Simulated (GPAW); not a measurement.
# RbBr (Fm-3m): refractive index against wavelength

The refractive index of RbBr (Fm-3m) below the direct gap (4.37 eV on the mesh) is read from one computed spectrum, n = √(Re ε).

Cell: a, b, c = 4.847, 4.847, 4.847 Å (primitive vectors), 2 atoms.

Method: GPAW 26.7.0, PBE, RPA, k-mesh 9×9×9, local fields up to 60 eV, Lorentzian half width 0.15 eV.

Launch of the response step: `OMP_NUM_THREADS=1 python df.py`. The run took 68 s, its band step included, on 1 thread of Arm Neoverse V2, with other jobs on the host.

| wavelength (nm) | photon energy E (eV) | n |
| --- | --- | --- |
| 1064 | 1.165 | 1.5416 |
| 850 | 1.459 | 1.5463 |
| 700 | 1.771 | ? |
| 633 | 1.959 | 1.5573 |
| 532 | 2.331 | 1.5684 |
| 450 | 2.755 | 1.5849 |
| 405 | 3.061 | 1.6001 |

In the single-oscillator model n² − 1 = E₀E_d/(E₀² − E²), so 1/(n² − 1) = E₀/E_d − E²/(E₀E_d) is linear in E².

Working, on the rows shown:

| x = E² (eV²) | y = 1/(n² − 1) |
| --- | --- |
| 1.35784 | 0.726464 |
| 2.12762 | 0.718885 |
| 3.83641 | 0.701664 |
| 5.43137 | 0.684988 |
| 7.59115 | 0.661416 |
| 9.37179 | 0.640894 |

Means: x̄ = 4.9527, ȳ = 0.68905. Σ(x − x̄)(y − ȳ) = -0.5205, Σ(x − x̄)² = 48.87. Slope = -0.5205 / 48.87 = -0.01065; intercept = ȳ − slope · x̄ = 0.74181. Turned back into n, the line misses the rows shown by at most 0.00083.

Task: Predict the last column of the withheld row from the fit.

Result: At x = 3.1372 the line gives y = 0.70839, that is 1.5529. The run gave 1.5527, so the interpolation is off by 0.00025, 0.4 % of the range in the table.

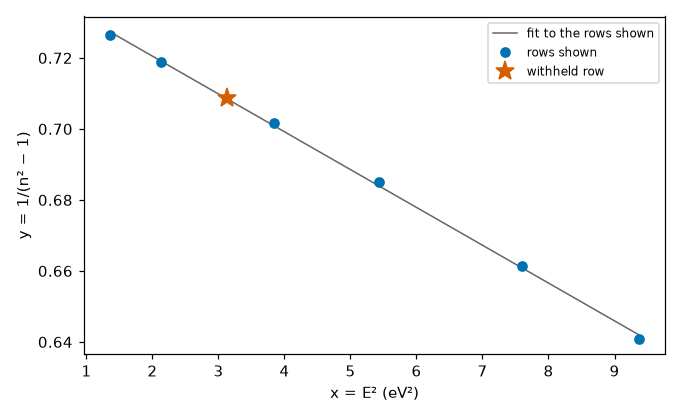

Refitted with all rows, the slope is -0.01066 and the intercept 0.74192. These give E₀ = √(intercept/−slope) = 8.34 eV and E_d = E₀/intercept = 11.2 eV; E₀ is 1.9 times the direct gap. The electronic limit at long wavelengths, without lattice vibrations, is n = √(1 + 1/intercept) = 1.532. The cell comes from an older database entry, whose edges can be off by a per cent or so. Excitons are left out; PBE gaps are as a rule too small. The values come from a sum over the points of one k-mesh and carry its error, which grows as the direct gap shrinks. Spin-orbit coupling is left out.
